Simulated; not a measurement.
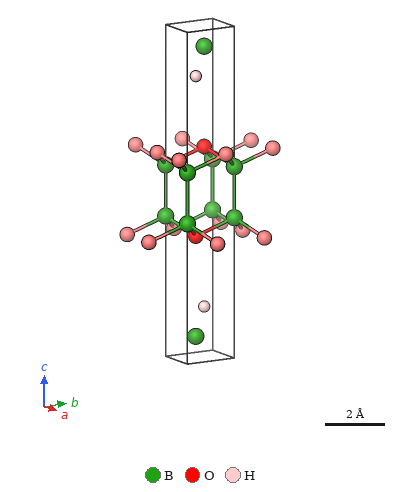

The structure as given in the input (ball-and-stick view of the cell of the calculation, seen slightly off an axis; neighbours outside the cell are drawn fainter).

**Single-point calculation, with input and output: B$_{2}$HO**

System: B$_{2}$HO (8 atoms in the cell).
Method: DFT, PBE, dispersion d3bj, plane waves, PAW, no spin polarisation.

The structure derives from an entry of the Crystallography Open Database.

## Input
```yaml
crystal:
  lattice:
    - [2.4023853823, 0.0, 0.0]
    - [-1.2011926912, 2.0805267708, 0.0]
    - [0.0, 0.0, 11.4373944009]
  atoms:
    - { symbol: B, position: [0.0, 0.0, 0.4230234195] }
    - { symbol: B, position: [1.0, 1.0, 0.5769765805] }
    - { symbol: B, position: [0.6666666667, 0.3333333333, 0.069723535] }
    - { symbol: B, position: [0.3333333333, 0.6666666667, 0.930276465] }
    - { symbol: O, position: [0.6666666667, 0.3333333333, 0.3716698697] }
    - { symbol: O, position: [0.3333333333, 0.6666666667, 0.6283301303] }
    - { symbol: H, position: [0.6666666667, 0.3333333333, 0.8542346555] }
    - { symbol: H, position: [0.3333333333, 0.6666666667, 0.1457653445] }
basis:
  ecutwfc: 420
kpoints:
  mp_grid: { grid: [12, 12, 4] }
hamiltonian:
  xc: pbe
  dispersion: d3bj
scf:
  occupations: { method: gaussian, width: 0.1 }
output:
  forces: true
  eigenvalues: true
  stress: true
```

Run as:
```bash
dft run input.yaml --threads 2 --pin off --max-ram 5120MiB --backend cpu --events-out ev --progress --plain --runs-dir out
```

## What the program printed
```
Engine: dft, x86_64-unknown-linux-gnu
Pseudopotentials: kind: paw
Pseudopotential: B, paw, valence charge 3, recommended cutoff 420 eV (normal), B.paw
Pseudopotential: O, paw, valence charge 6, recommended cutoff 420 eV (normal), O.paw
Pseudopotential: H, paw, valence charge 1, recommended cutoff 420 eV (normal), H.paw
Functional definition: PBE
  parameter kappa = 0.804
  parameter beta = 0.06672455060314922
  exchange = pbe_x(kappa = kappa, mu = beta*pi^2/3)
  correlation = pbe_c(beta = beta)
Crystal: 8 atoms, lattice volume = 57.167 Å³
Basis set: ecut = 420 eV, 1077 PW (Γ), exchange–correlation on 36×36×160 points (8 copies of the dense FFT grid, shifted against one another)
Bands: 21, of which v1, the nominal top of the filled ones, is band 13 counted from 1 (12 counted from 0)
Symmetry: 12 space group operations
Space group: P-3m1 (ITA 164), of the structure as read, at distance tolerance 3.9e-5 Å
k-points: 69 of 576
Non-local potential: B, projectors of the file, l = 0: 2, l = 1: 2, l = 2: 1
Non-local potential: O, projectors of the file, l = 0: 2, l = 1: 2, l = 2: 1
Non-local potential: H, projectors of the file, l = 0: 2, l = 1: 1
PAW form: soft (Blöchl's): semilocal exchange-correlation on the pseudo side does not see the compensation charge
PAW one-centre angular grid: B, 110 points (default); XC on 64 Gauss nodes
PAW one-centre angular grid: O, 110 points (default); XC on 64 Gauss nodes
PAW one-centre angular grid: H, 110 points (default); XC on 64 Gauss nodes
Initial density: superposition of atomic densities (neutral atoms: chi_scale 0, normalization atom), corrected by the library's trained network
Initial wavefunctions: pseudopotential atomic-orbital guess
Functional: x = pbe(κ = 0.804, μ = 0.2195149727645171), c = pbe(β = 0.06672455060314922)
SCF iter   1: F=—  HF=-1788.024337 eV  |F-HF|=—  |Δ(HF+E_count)|=         —  Δρ=1.08e-2  dr2=4.70e-2  ethr=1.77e-3  ⟨swp⟩=6.0  Hψ=7227  notcnv=0  defer=9
preconditioner: auto → LDOS  [insulator: Δε(μ)=0.340 eV  Ē_g=15.404 eV  σ=0.100 eV  W_gap=0.85  n_scr=8 (ndim 8)  ℏωp=25.0 eV  f_vac=0.012  D(μ)=0.64/eV (n_scr^D=4)  ε∞_Penn≈3.6  β→1.0]
SCF iter   2: F=—  HF=-1788.041131 eV  |F-HF|=—  |Δ(HF+E_count)|=   1.68e-2  Δρ=9.40e-3  dr2=8.16e-2  ethr=1.81e-4  ⟨swp⟩=2.0  Hψ=3073  notcnv=0  defer=157
SCF iter   3: F=—  HF=-1788.020057 eV  |F-HF|=—  |Δ(HF+E_count)|=   2.11e-2  Δρ=3.41e-3  dr2=7.75e-3  ethr=1.81e-4  ⟨swp⟩=2.0  Hψ=2475  notcnv=0  defer=153
SCF iter   4: F=—  HF=-1788.018166 eV  |F-HF|=—  |Δ(HF+E_count)|=   1.89e-3  Δρ=4.55e-4  dr2=2.59e-4  ethr=2.98e-5  ⟨swp⟩=2.6  Hψ=2344  notcnv=0  defer=63
automatic band count: iteration 4 solves 20 bands in place of 21: the levels show a gap, and the empty bands left out lie too high to hold charge; the band table lists the bands solved (type scf.n_extra_bands for more)
SCF iter   5: F=—  HF=-1788.018131 eV  |F-HF|=—  |Δ(HF+E_count)|=   3.54e-5  Δρ=1.54e-4  dr2=8.33e-6  ethr=9.94e-7  ⟨swp⟩=2.0  Hψ=1825  notcnv=0  defer=29
automatic band count: iteration 5 solves 19 bands in place of 20: the levels show a gap, and the empty bands left out lie too high to hold charge; the band table lists the bands solved (type scf.n_extra_bands for more)
SCF iter   6: F=—  HF=-1788.018134 eV  |F-HF|=—  |Δ(HF+E_count)|=   3.62e-6  Δρ=2.79e-5  dr2=2.47e-7  ethr=3.20e-8  ⟨swp⟩=2.0  Hψ=2105  notcnv=0  defer=29
SCF iter   7: F=-1788.018135 eV  HF=-1788.018135 eV  |F-HF|=9.64e-9  |Δ(HF+E_count)|=   2.53e-7  Δρ=6.68e-6  dr2=1.35e-8  ethr=3.85e-10  ⟨swp⟩=8.1  Hψ=5986  notcnv=0
WARN: dispersion: an atom stands within reach of a switch of its C6 between two reference coordination numbers of its element: through that C6 alone, e_disp changes by 0.025 eV or more while the distances to its neighbours run over a stretch of 0.05 Å that contains this geometry (sites counted from 0 in the run's list of atoms or, in a supercell that it derives, in that cell's: here a list of 8) — site 2 (B): coordination number 2.153 (about 1.59 to 2.72 with every neighbour 0.05 Å farther or nearer), switch near 2.428 between the references 1.944 (weight 0.89) and 2.913 (weight 0.11), e_disp changing by some 0.09 eV; site 3 (B): coordination number 2.153 (about 1.59 to 2.72 with every neighbour 0.05 Å farther or nearer), switch near 2.428 between the references 1.944 (weight 0.89) and 2.913 (weight 0.11), e_disp changing by some 0.09 eV; some 0.17 eV in sum. This is how the published method behaves, and the energy and the forces stay consistent. Where you compare this geometry's total energy with another's, compare their components.e_disp too, and, where the geometries are yours to choose, keep both on one side of the switch, which a site's coordination number tells: a relaxation that ends in reach of it can search the other side under relax.adjacent_minimum: search, except where no move that the cell, the constraints and the symmetry allow carries the atom there
SCF 1 converged in 7 iterations: F = -1788.018135 eV  dr2 = 1.35e-8
  greatest PAW one-centre occupation: 0.865 electrons in one spin orbital (limit 2), on the O atom at site 5 (counted from 0), in its partial waves of l = 0
```

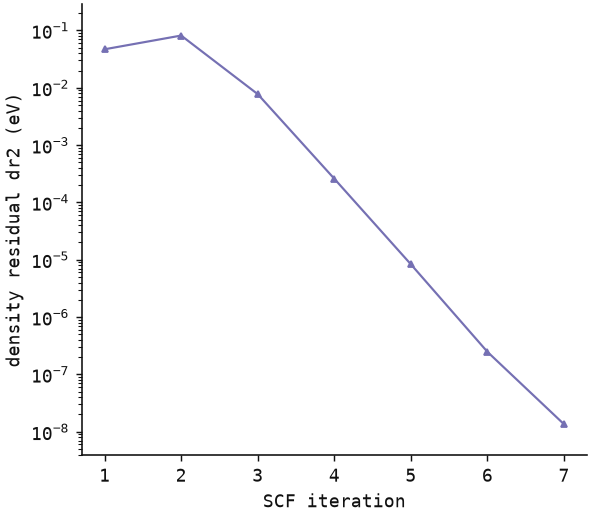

Convergence of the self-consistent field: density residual dr2 against the SCF iteration. The residual falls almost steadily, with no more than small rises.

```
SCF converged after 7 iterations
Free energy (F): -1788.018135 eV
Harris-Foulkes:  -1788.018135 eV  (|F-HF|=9.64e-9)
Internal energy: -1788.014965 eV  (E = F + TS)
E sigma→0 (E₀):  -1788.016550 eV
Entropy (-TS):   -0.003169 eV (-0.396 meV/atom)
Fermi energy:    7.808302 eV
--- Per-component energies (eV) ---
  E_band       = -58.132920
  E_kinetic    = 563.702835
  E_local      = -1970.972484  (includes V_loc(G=0)·N_el)
  E_nonlocal   = 147.810609
  E_hartree    = 822.595451
  E_xc         = -290.380240
  E_vxc        = -359.594103  (∫ρ·V_xc dr)
  E_paw        = -632.125171  (= ΣΔE_a)
  E_vpaw       = -84.273276  (= ΣTr[D̂ρ^β])
  E_aug_tail   = 0.003006  (compensation charges beyond the density's cutoff)
  E_ewald      = -427.365394
  E_disp       = -1.283578  (pairwise vdW)
  E_smearing   = -0.003169  (= −TS)
  E_closure    = -0.000000  (closes the sum)
  Σ components = -1788.018135   (vs F -1788.018135, Δ=0.00e0)
--- Forces (eV/Å), atoms counted from 1 ---
  atom   1  B      0.00000000    -0.00000000     0.00102366
  atom   2  B      0.00000000     0.00000000    -0.00102366
  atom   3  B      0.00000000    -0.00000000     0.00083012
  atom   4  B      0.00000000     0.00000000    -0.00083012
  atom   5  O     -0.00000000    -0.00000000     0.00067290
  atom   6  O      0.00000000     0.00000000    -0.00067290
  atom   7  H     -0.00000000    -0.00000000     0.00213246
  atom   8  H      0.00000000     0.00000000    -0.00213246
  max |Σ_I F_I| component: 2.61e-16 eV/Å
--- Stress (GPa, compression-positive) ---
       -0.008826       0.000000       0.000000
        0.000000      -0.008826       0.000000
        0.000000       0.000000       0.095157
  P = ⅓ Tr σ = 0.0258 GPa (0.258 kbar)
--- Band table (eV; the first three rows and the last of 69) ---
  k-point 0: bands = ["-18.0408", "-17.5510", "-6.8324", "-4.6981", "-3.6893", "-0.2324", "1.0308", "1.8589", "1.8589", "1.9360", "1.9360", "4.9762", "10.5270", "13.9784", "14.2503", "14.8381", "14.8381", "15.4169", "15.6548"]
  k-point 1: bands = ["-18.0408", "-17.5510", "-6.8307", "-4.7240", "-3.6438", "-0.3524", "1.1728", "1.8589", "1.8589", "1.9361", "1.9361", "4.8996", "10.6521", "13.6064", "14.5669", "14.8382", "14.8382", "15.3420", "15.6548"]
  k-point 2: bands = ["-18.0408", "-17.5510", "-6.8289", "-4.7485", "-3.5993", "-0.4566", "1.3004", "1.8589", "1.8589", "1.9357", "1.9357", "4.8218", "10.7874", "13.3645", "14.7682", "14.8382", "14.8382", "15.2424", "15.6547"]
  k-point 68: bands = ["-14.6811", "-14.6811", "-4.3837", "-4.2109", "-4.2109", "-3.9200", "1.2594", "1.2594", "1.4550", "1.4550", "3.7177", "3.7255", "6.5841", "6.5841", "8.0810", "9.8983", "9.8983", "11.9130", "11.9130"]
```

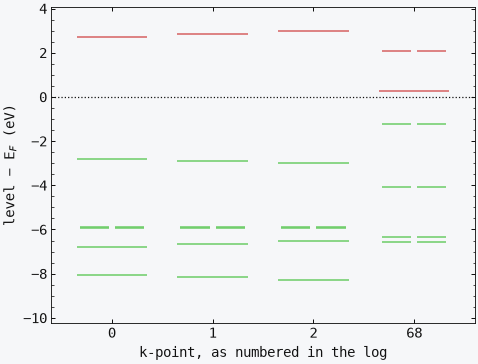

Kohn–Sham levels near the Fermi level (dotted) at the few k-points that the log prints; levels within 0.02 eV of each other stand side by side. The system is metallic on the full mesh.

## Key numbers

| quantity | value |
| --- | --- |
| outcome | converged |
| space group (tolerance 0.01 Å) | P-3m1 (164) |
| electrons treated | 26 |
| free energy | −1788.0181 eV |
| Fermi energy | 7.808 eV |
| gap on the k-point mesh | none (metallic) |
| pressure | 0.03 GPa |
| largest force (length of the vector) | 0.002 eV/Å |
| hardware | 2 threads of Intel Xeon (Emerald Rapids), 16 GiB of memory available, shared host |
| wall time | 1.2 s (CPU time 2.3 s) |
| peak memory | 0.39 GiB |
